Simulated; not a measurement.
# Bands by layer and vacuum level of monolayer Tl2Cl3, part 3 of 4

Aim: the bands that angle-resolved photoemission would see on monolayer Tl2Cl3, and the vacuum level.

DFT, r2SCAN, plane-wave PAW, default files, scalar-relativistic (the session's first sound run).

So far, work function, upper face (eV): step 3 (relaxing the atoms) 6.78.

**4. Layer-resolved bands, DOS and potential (continued)**

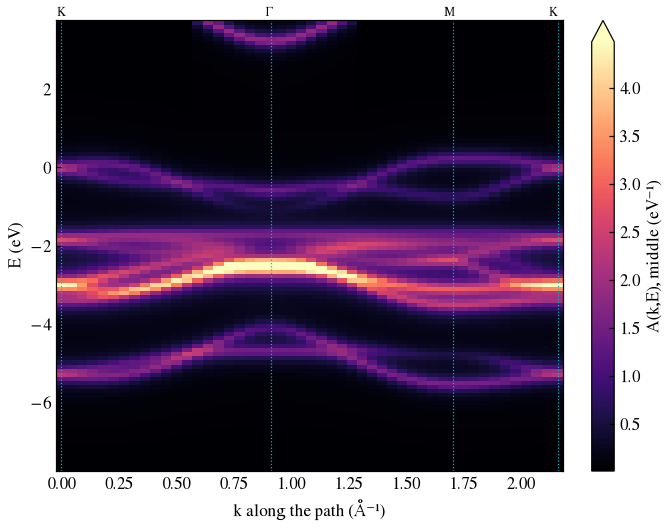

A(k,E), middle over k along the path and E. Zero: Fermi level.

Peaks of A(k,E) at the labelled points: for each region the eleven nearest the zero at most, each over 6 % of that point's highest, and the highest may be left out; weight and spread sum the levels within three half widths or 0.3 eV, so near peaks share levels. Peaks of the spectral function, the first 40 of 63 rows:

```csv
point,weight on,E (eV),A (1/eV),weight near the peak,rms spread of levels (eV)
K,total,-5.26,8.598,4,0
K,total,-3.38,5.744,6,0.184
K,total,-3,10.1,8,0.25
K,total,-2.72,6.571,6,0.147
K,total,-1.84,13.08,6,0.005
K,total,-0.02,8.622,4,0
K,top,-5.26,3.102,1.444,0
K,top,-3.38,1.811,1.609,0.192
K,top,-3,2.709,2.593,0.274
K,top,-2.7,2.717,1.944,0.156
K,top,-1.84,5.181,2.384,0.005
K,top,-0.02,3.163,1.467,0
K,middle,-5.26,2.389,1.109,0
K,middle,-3.36,2.126,2.78,0.17
K,middle,-3,4.675,2.811,0.174
K,middle,-1.84,2.713,1.229,0.005
K,middle,-0.02,2.293,1.065,0
Γ,total,-4.7,4.614,2,0
Γ,total,-4.1,4.692,2,0
Γ,total,-2.52,10.18,4,0
Γ,total,-2.02,18.46,10,0.129
Γ,total,-1.1,5.374,2,0
Γ,total,-0.6,4.937,2,0
Γ,total,3.24,4.281,2,0
Γ,top,-4.7,1.538,0.661,0
Γ,top,-4.1,1.787,0.775,0
Γ,top,-2.02,8.64,4.641,0.117
Γ,top,-1.1,2.448,0.953,0
Γ,top,-0.6,1.762,0.689,0
Γ,top,3.24,1.207,0.562,0
Γ,middle,-4.7,1.533,0.676,0
Γ,middle,-4.1,1.115,0.449,0
Γ,middle,-2.52,7.767,3.618,0
Γ,middle,-1.7,1.575,0.717,0.123
Γ,middle,-1.08,0.479,0.095,0
Γ,middle,-0.6,1.411,0.621,0
Γ,middle,3.24,1.865,0.874,0
M,total,-5.54,4.491,2,0
M,total,-4.8,4.58,2,0
M,total,-3.5,5.082,4,0.209
```

The DOS has structure finer than the step of the table below, so its rows give means over 2 eV, whole bins alone (the curve runs from -17.0 to 8.07 eV). Peaks (eV: height): total -14.5: 13.7, -10.2: 59.8, -2.0: 11.6; Tl 5d -10.2: 59.2; Cl 3p -4.8: 2.05, -3.0: 5.75, -2.0: 10.9, -0.5: 3.22; Tl 6s -4.8: 3.00, -0.5: 2.05, 0.1: 1.31; Tl 6p -3.0: 0.963, 4.2: 1.99, 5.5: 4.42, 6.8: 5.28.

DOS against E, zero at the Fermi level; means over each step; values in states/eV/cell:

```
E (eV)   total    Tl 5d    Cl 3p    Tl 6s    Tl 6p   Cl 3s
   -16   0.524  0.00374   2.9e-4  0.00879   0.0430   0.468
   -14    2.48   0.0413  0.00162   0.0253    0.176    2.23
   -12       0        0        0        0        0       0
   -10   10.00     9.89   0.0615  0.00178  0.00575  0.0419
    -8       0        0        0        0        0       0
    -6   0.943  0.00341    0.381    0.527   0.0187  0.0110
    -4    2.26  0.00814     1.37    0.608    0.235  0.0344
    -2    5.82   0.0472     5.38   0.0426    0.323  0.0142
     0    1.97  0.00446     1.16    0.731   0.0470  0.0126
     2  2.8e-4        0        0   6.0e-6   2.2e-4  2.1e-5
     4    1.28   9.5e-4   0.0803   0.0188     1.04  0.0837
     6    4.43  0.00149    0.449   0.0245     3.45  0.0887
```

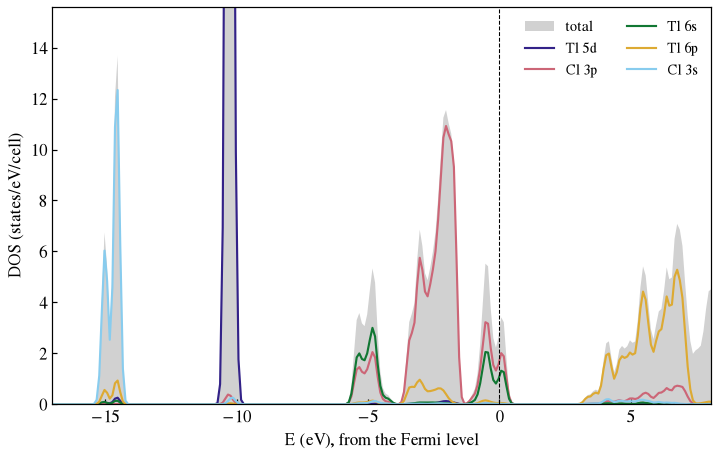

DOS against E. The peaks of deep states run off the scale.

Sums over each group's atoms; a table of it gives point samples, which can step over narrow peaks. Table of DOS of the group by E, zero at the Fermi level; 7 of 12 lines; values in states/eV:

```csv
E (eV),layer 2: Tl 5d,other layers: Tl 5d,layer 1: Cl 3p,other layers: Cl 3p,layer 3: Cl 3p,layer 2: Tl 6s,other layers: Tl 6s
-15.0,0.0239,0.0239,0.00127,0.00127,7.0e-5,0.0342,0.0342
-12.5,0,0,0,0,0,0,0
-10.0,5.41,5.41,0.0199,0.0199,0.0173,0.00119,0.00119
-7.5,0,0,0,0,0,0,0
-5.0,0.00527,0.00527,0.494,0.494,0.520,1.10,1.10
-2.5,0.0222,0.0222,1.81,1.81,1.98,0.0333,0.0333
0.0,0.00208,0.00208,0.590,0.590,0.565,0.560,0.560
2.5,0,0,0,0,0,0,0
5.0,8.5e-4,8.5e-4,0.0582,0.0582,0.0996,0.00890,0.00890
7.5,0,0,0.00412,0.00412,0.00491,3.7e-4,3.7e-4
```

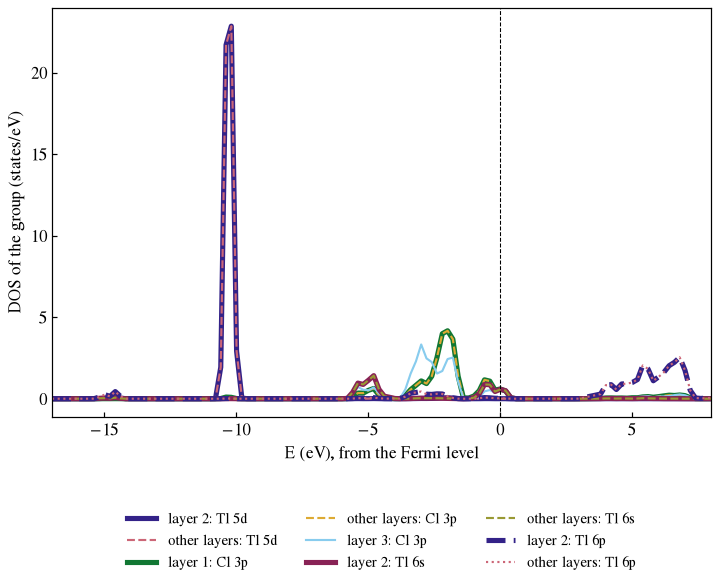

DOS of the group, plotted against E.

This run's widths, added to any smearing of the DOS itself: Gaussian 0.35 eV, Lorentzian 0.2 eV plus 0.05 an eV of depth. Table of intensity by binding energy, zero at the Fermi level; values in % of the maximum within 13 eV:

```
binding energy (eV)  21.2 eV  40.8 eV  1486.7 eV  5950 eV
                  0     12.5    0.373       1.45     1.50
                  2     99.4     2.25       7.30     2.79
                  4     8.20    0.561       1.26     1.23
                  6     3.14    0.918       1.32     1.47
                  8    0.463     3.01       3.09     3.09
                 10        -     78.0       78.0     78.0
                 12        -     5.17       5.44     5.41
                 14        -     1.73       4.98     4.59
                 16        -    0.674       1.87     1.74
```

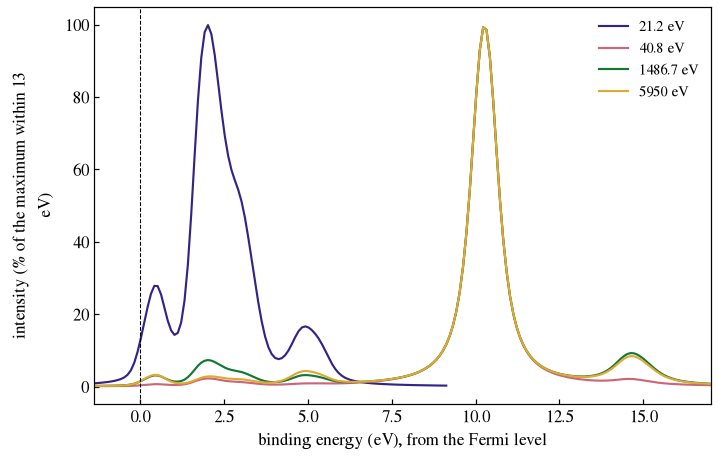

Intensity against binding energy.

Maxima picked by a test of local sharpness, so broad peaks and shoulders can be missing; peaks within 0.45 eV of a curve's cut are left out. Valence peaks, by row:

| photon energy (eV) | binding energy (eV) | height (% of the maximum within 13 eV) | main shell | its share (%) |
| --- | --- | --- | --- | --- |
| 21.2 | 4.9 | 16.67 | Cl 3p | 90.13 |
| 21.2 | 2 | 100 | Cl 3p | 99.03 |
| 21.2 | 0.45 | 28.13 | Cl 3p | 95.15 |
| 40.8 | 10.25 | 100 | Tl 5d | 99.95 |
| 1487 | 14.65 | 9.301 | Cl 3s | 86.19 |
| 1487 | 10.25 | 100 | Tl 5d | 99.62 |
| 1487 | 2.05 | 7.343 | Cl 3p | 85.8 |
| 5950 | 14.65 | 8.459 | Cl 3s | 83.08 |
| 5950 | 10.25 | 100 | Tl 5d | 99.7 |
| 5950 | 4.95 | 4.324 | Tl 6s | 75.12 |

From the Fermi level. Planar mean, electrostatic potential against z:

| z (Å) | planar mean, electrostatic potential (eV) |
| --- | --- |
| 0 | 6.78 |
| 2 | 6.78 |
| 4 | 6.78 |
| 6 | 6.70 |
| 8 | -2.64 |
| 10 | 0.804 |
| 12 | -2.90 |
| 14 | 2.71 |
| 16 | 6.78 |
| 18 | 6.78 |
| 20 | 6.78 |

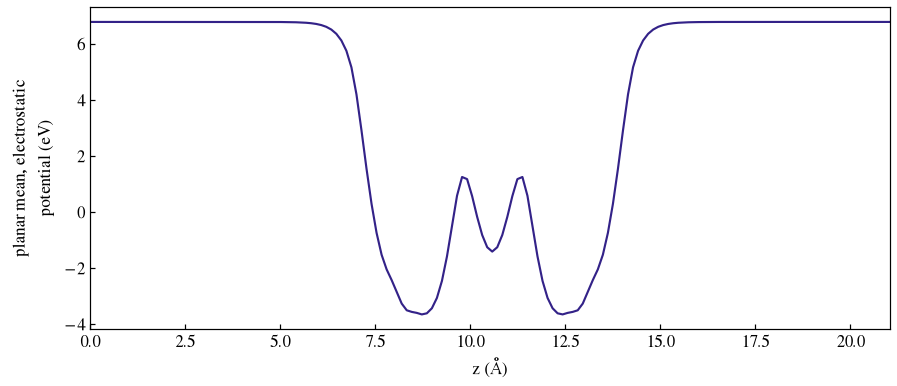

Planar mean, electrostatic potential, plotted against z.

The intensity has structure finer than the step of the table below, so its rows give means over 2 eV, whole bins alone (the curve runs from -17.0 to 1.38 eV). Peaks (eV: height): Cl K-beta -2.0: 99.7; Cl K-beta, E along x -2.2: 93.3; Cl K-beta, E along y -2.2: 93.3; Cl K-beta, E along z -1.8: 132; Cl L2,3 -14.6: 99.7.

Shapes are the site's partial DOS without matrix elements, which overweights lines from ligand s bands. Intensity against emission energy less the core level's binding energy, zero at the Fermi level; means over each step; values in % of the unpolarised maximum:

| emission energy less the core level's binding energy (eV) | Cl K-beta | Cl K-beta, E along x | Cl K-beta, E along y | Cl K-beta, E along z | Cl L2,3 |
| --- | --- | --- | --- | --- | --- |
| -16 | 0.205 | 0.204 | 0.204 | 0.204 | 23.3 |
| -14 | 0.302 | 0.302 | 0.302 | 0.299 | 49.2 |
| -12 | 0.548 | 0.584 | 0.584 | 0.474 | 3.59 |
| -10 | 1.31 | 1.44 | 1.44 | 1.05 | 2.09 |
| -8 | 1.48 | 1.59 | 1.59 | 1.27 | 0.582 |
| -6 | 8.07 | 9.44 | 9.44 | 5.33 | 0.719 |
| -4 | 26.9 | 29.2 | 29.2 | 22.2 | 1.13 |
| -2 | 72.7 | 66.1 | 66.1 | 85.8 | 0.593 |
| 0 | 17.9 | 16.7 | 16.7 | 19.5 | 0.429 |

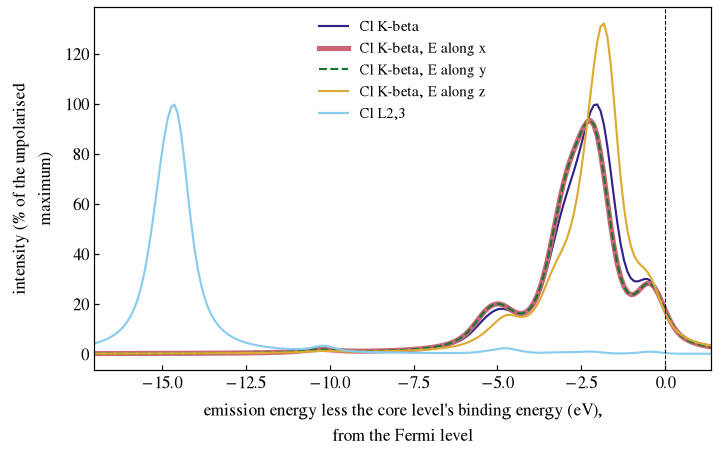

Intensity against emission energy less the core level's binding energy.

Sums over each group's atoms; left-over states aren't shared out by site. Site centres, by row:

| group | element | shell | occupied states | centre of occupied part (eV) | centre up to the window's top (eV) |
| --- | --- | --- | --- | --- | --- |
| layer 1 | Cl | 3s | 1.874 | -14.23 | -13.09 |
| layer 1 | Cl | 3p | 5.389 | -2.29 | -1.673 |
| layer 2 | Tl | 6s | 1.756 | -3.704 | -3.141 |
| layer 2 | Tl | 6p | 0.841 | -5.951 | 4.057 |
| layer 2 | Tl | 5d | 9.995 | -10.24 | -10.23 |
| layer 3 | Cl | 3s | 1.873 | -14.63 | -13.49 |
| layer 3 | Cl | 3p | 5.36 | -2.776 | -2.075 |
| other layers | Tl | 6s | 1.756 | -3.704 | -3.141 |
| other layers | Tl | 6p | 0.841 | -5.951 | 4.057 |
| other layers | Tl | 5d | 9.995 | -10.24 | -10.23 |
| other layers | Cl | 3s | 1.874 | -14.23 | -13.09 |
| other layers | Cl | 3p | 5.389 | -2.29 | -1.673 |

The spectra weight each projected shell by its atomic cross section (Dirac–Hartree–Slater) and angular factor, for unpolarised light with the analyser at 60° from the beam. Broadening, on top of any smearing of the DOS itself: a Gaussian of 0.35 eV and a Lorentzian of 0.2 eV plus 0.05 times the binding energy (full widths), Fermi edge at 300 K. Each atom is damped by exp[−depth/(λ cos θ)], θ = 0° from the normal, λ from the universal curve. Curves are cut 10 eV under the photon energy, above any shell that the free atom's threshold puts out of reach, or at the lower edge of the window: 9.2 eV at 21.2 eV, 17.1 eV at 40.8 eV, 17.1 eV at 1486.7 eV and 17.1 eV at 5950 eV. Dipole terms alone, which is rough above 3 keV; no background, satellites or final-state effects.

How the area divides among the shells (%):

```csv
shell,21.2 eV,40.8 eV,1486.7 eV,5950 eV
Cl 3s,0.0,1.2,9.1,8.3
Cl 3p,96.9,2.0,7.7,2.0
Tl 6s,1.5,0.1,1.9,4.5
Tl 6p,1.6,0.2,0.4,0.9
Tl 5d,0.0,96.4,81.0,84.4
```

Regions along c: top from 11.6 to 17.4 Å, middle from 9.6 to 11.6 Å.

States with weight above 0.08 nearest the zero at K of the zone, within the window kept, -5.5 to 3.9 eV (levels that the program groups as degenerate share a row):

```
E (eV)  weight, total  weight, top  weight, middle  spin
 -3.00           2.00         0.48            1.04  down
 -3.00           2.00         0.48            1.04    up
 -2.69           1.00         0.49            0.01  down
 -2.69           1.00         0.49            0.01    up
 -1.85           2.00         0.89            0.22  down
 -1.85           2.00         0.89            0.22    up
 -1.84           1.00         0.30            0.39  down
 -1.84           1.00         0.30            0.39    up
 -0.02           2.00         0.73            0.53  down
 -0.02           2.00         0.73            0.53    up
```

States with weight above 0.08 nearest the zero at Γ of the zone, within the window kept, -5.5 to 3.9 eV (levels that the program groups as degenerate share a row):

```csv
E (eV),"weight, total","weight, top","weight, middle",spin
-2.04,2.00,0.99,0.01,down
-2.04,2.00,0.99,0.01,up
-2.01,2.00,0.97,0.06,down
-2.01,2.00,0.97,0.06,up
-1.70,1.00,0.35,0.29,down
-1.70,1.00,0.35,0.29,up
-1.09,1.00,0.48,0.05,down
-1.09,1.00,0.48,0.05,up
-0.59,1.00,0.34,0.31,down
-0.59,1.00,0.34,0.31,up
```

States with weight above 0.08 nearest the zero at M of the zone, within the window kept, -5.5 to 3.9 eV (levels that the program groups as degenerate share a row):

```
E (eV)  weight, total  weight, top  weight, middle  spin
 -2.13           1.00         0.49            0.02  down
 -2.13           1.00         0.49            0.02    up
 -1.92           1.00         0.34            0.32  down
 -1.92           1.00         0.34            0.32    up
 -1.67           1.00         0.41            0.18  down
 -1.67           1.00         0.41            0.18    up
 -0.74           1.00         0.42            0.16  down
 -0.74           1.00         0.42            0.16    up
  0.23           1.00         0.35            0.30  down
  0.23           1.00         0.35            0.30    up
```

The largest force component on a free atom is 0.029 eV/Å, so the atoms are at rest for these settings too. The starting moments died away, so the state found is non-magnetic. At the Fermi level the DOS is 2.86 states/eV a cell, and on the broadened curves Cl 3p holds 59 % of the total there.

**5. With spin–orbit coupling**

This step: DFT, r2SCAN, plane-wave PAW, default files, with spin-orbit coupling.

Spin–orbit coupling splits and shifts levels of heavy atoms, so the bands are solved again with spinors.

File input.yaml:

```yaml
crystal:
  lattice:
    - [4.5843493822, 0.0, 0.0]
    - [-2.2921746911, 3.9701630248, 0.0]
    - [0.0, 0.0, 21.1618309799]
  atoms:
    - { symbol: Cl, position: [0.3333333333, 0.6666666667, 0.6347144892], spin: 0.3, spin_axis: [0, 0, 1] }
    - { symbol: Tl, position: [0.0, 0.0, 0.5797995629] }
    - { symbol: Cl, position: [0.6666666667, 0.3333333333, 0.5], spin: 0.3, spin_axis: [0, 0, 1] }
    - { symbol: Tl, position: [0.3333333333, 0.6666666667, 0.4202004371] }
    - { symbol: Cl, position: [0.0, 0.0, 0.3652855108], spin: 0.3, spin_axis: [0, 0, 1] }
magnetization:
  noncollinear: true
  spin_orbit: true
kpoints:
  mp_grid: { grid: [12, 12, 1] }
  band_path:
    path:
      - [0.3333333333333, 0.3333333333333, 0.0]
      - [0.0, 0.0, 0.0]
      - [0.5, 0.0, 0.0]
      - [0.3333333333333, 0.3333333333333, 0.0]
    npoints: 20
scf:
  occupations: { method: fermi_dirac, width: 0.05 }
  n_extra_bands: 20
hamiltonian:
  xc: r2scan
  pseudopotentials: { kind: paw_fr }
output:
  forces: true
  write_potential: true
  volumetric_format: []
  fatbands: true
```

On the command line:

```
> dft run input.yaml --threads 4 --pin off --max-ram 12288MiB --backend cpu --events-out ev --progress --plain --runs-dir out
```

Numbers of over 12 decimals in the logs are rounded to 6 here.

The program printed:

```text
[...]
Crystal: 5 atoms, lattice volume = 385.158 Å³
Basis set: ecut = 500 eV, 9803 PW (Γ), exchange–correlation on 144×144×640 points (64 copies of the dense FFT grid, shifted against one another)
Bands: 67, of which v1, the nominal top of the filled ones, is band 47 counted from 1 (46 counted from 0)
Symmetry: 6 space group operations + 6 with time reversal
[...]
k-points: 19 of 144 (time reversal used)
Projection manifold: j_resolved (fully-relativistic pseudo-atomic orbitals)
[...]
Starting moments: Σ|m| = 0.9 μB on 3 of 5 sites
[...]
SCF iter   1: F=—  HF=-26105.653687 eV  |F-HF|=—  |Δ(HF+E_count)|=         —  Δρ=1.60e-2  dr2=2.21e0  dr2_τ=1.59e-2  dr2_m=4.22e-2  ethr=3.10e-3  |M|=2.32e-1 ∫|m|=2.84e-1 μB  |m|>n=2.8e-1 m-floor=0.0e0 τ_xc=4.0e-18  β_m=1.00  ⟨swp⟩=6.1  Hψ=5609  notcnv=0  defer=157
[...]
SCF iter  15: F=-26105.089210 eV  HF=-26105.089210 eV  |F-HF|=5.82e-11  |Δ(HF+E_count)|=  3.64e-10  Δρ=1.31e-7  dr2=4.11e-12  dr2_τ=3.30e-13  dr2_m=1.53e-11  ethr=1.00e-12  |M|=2.02e-6 ∫|m|=8.23e-6 μB  |m|>n=1.3e-1 m-floor=0.0e0 τ_xc=6.8e-13  ⟨swp⟩=8.6  Hψ=6450  notcnv=0
[...]
SCF 1 converged in 15 iterations: F = -26105.089210 eV  dr2 = 4.11e-12
[...]
SCF converged after 15 iterations
[...]
Magnetization: |M| = 0.0000 μB,  M = (-0.0000, -0.0000, -0.0000) μB
Absolute magnetization: 0.0000 μB (∫|m|, with the PAW one-centre terms)
  site 0: m = (-0.0000, -0.0000, +0.0000) μB, |m| = 0.0000 μB  (R = 1.19 Å)
  site 1: m = (+0.0000, +0.0000, -0.0000) μB, |m| = 0.0000 μB  (R = 1.19 Å)
  site 2: m = (-0.0000, -0.0000, -0.0000) μB, |m| = 0.0000 μB  (R = 1.30 Å)
  site 3: m = (+0.0000, +0.0000, -0.0000) μB, |m| = 0.0000 μB  (R = 1.19 Å)
  site 4: m = (-0.0000, -0.0000, +0.0000) μB, |m| = 0.0000 μB  (R = 1.19 Å)
Free energy (F): -26105.089210 eV
[...]
Internal energy: -26105.066290 eV  (E = F + TS)
E sigma→0 (E₀):  -26105.077750 eV
Entropy (-TS):   -0.022920 eV (-4.584 meV/atom)
Fermi energy:    -2.715411 eV
[...]
--- Forces (eV/Å), atoms counted from 1 ---
  atom   1  Cl    -0.00000000     0.00000000     0.00951191
  atom   2  Tl     0.00000000    -0.00000000     0.01595274
  atom   3  Cl     0.00000000     0.00000000     0.00000000
  atom   4  Tl    -0.00000000     0.00000000    -0.01595274
  atom   5  Cl     0.00000000    -0.00000000    -0.00951191
  max |Σ_I F_I| component: 3.70e-17 eV/Å
--- Band table (eV; the first three rows and the last of 19) ---
  k-point 0: bands = [... 43 lower, -4.4257, -3.8156, -3.8156, -3.3076, -3.3076, 0.2483, 0.2483, 2.1511, ... 16 higher]
  k-point 1: bands = [... 43 lower, -4.4311, -3.7087, -3.7087, -3.2500, -3.2499, 0.3715, 0.3715, 1.8901, ... 16 higher]
  k-point 2: bands = [... 43 lower, -4.4410, -3.4442, -3.4442, -3.1733, -3.1733, 0.6761, 0.6761, 1.7321, ... 16 higher]
  k-point 18: bands = [... 43 lower, -4.5608, -2.7561, -2.7561, -2.7249, -2.7249, 2.1725, 2.1725, 2.2005, ... 16 higher]
```

It took 5.5 min on 4 threads of Arm Neoverse V2, shared host; peak memory 3.7 GiB.

This step gave:

* free energy: -26105.0892 eV
* energy at zero smearing: -26105.0778 eV
* smearing term TS: 0.02292 eV
* Fermi energy: -2.715 eV
* symmetry operations: 6
* work function, upper face: 6.767 eV
* work function, lower face: 6.767 eV

The electronic bands at the labelled points (eV, zero at the Fermi level; # counts the bands kept):

| point | #11 | #12 | #13 | #14 | #15 | #16 | #17 | #18 |
| --- | --- | --- | --- | --- | --- | --- | --- | --- |
| K | -1.87 | -1.87 | -1.84 | -1.84 | -0.04 | -0.04 | -0.01 | -0.01 |
| Γ | -1.99 | -1.99 | -1.71 | -1.71 | -1.10 | -1.10 | -0.59 | -0.59 |
| M | -1.93 | -1.93 | -1.68 | -1.68 | -0.76 | -0.76 | 0.23 | 0.23 |
| K | -1.87 | -1.87 | -1.84 | -1.84 | -0.04 | -0.04 | -0.01 | -0.01 |

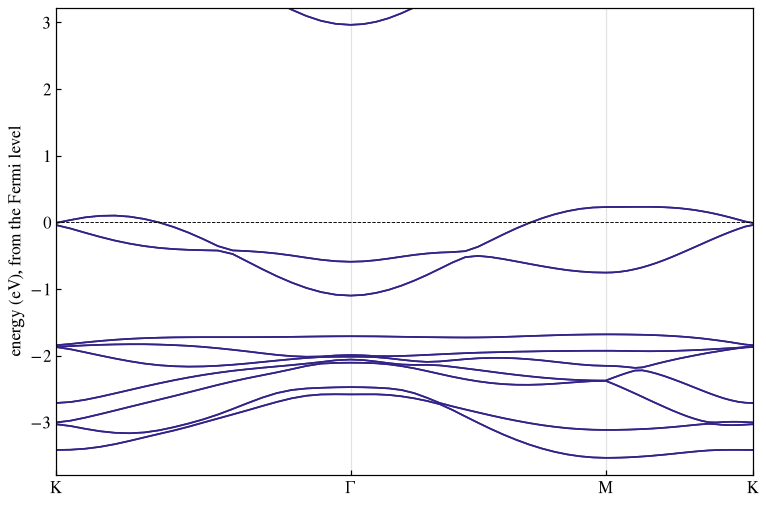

Electronic bands along the path.

The two runs compared:

```csv
quantity,this run,base run,difference
"work function, upper face (eV)",6.7672,6.7825,-0.0153
"work function, lower face (eV)",6.7672,6.7825,-0.0153
```

No moment survives the cycle: this start ends non-magnetic.

(Continued in part 4 of 4.)

[Logs are printed without paths, hosts, clocks, repeated set-up lines and the standing remarks that a program may print on its own settings, such as how far it seeks lower states.]

[Hosts, paths, dates, database ids (printed as entryN), source tags and the programs' standing remarks are cut or masked in the printed files.]

[Maps of the electrostatic potential energy from the program leave out the sawtooth potential of an applied field or a dipole correction, so their vacuum need not be flat; work functions include it.]
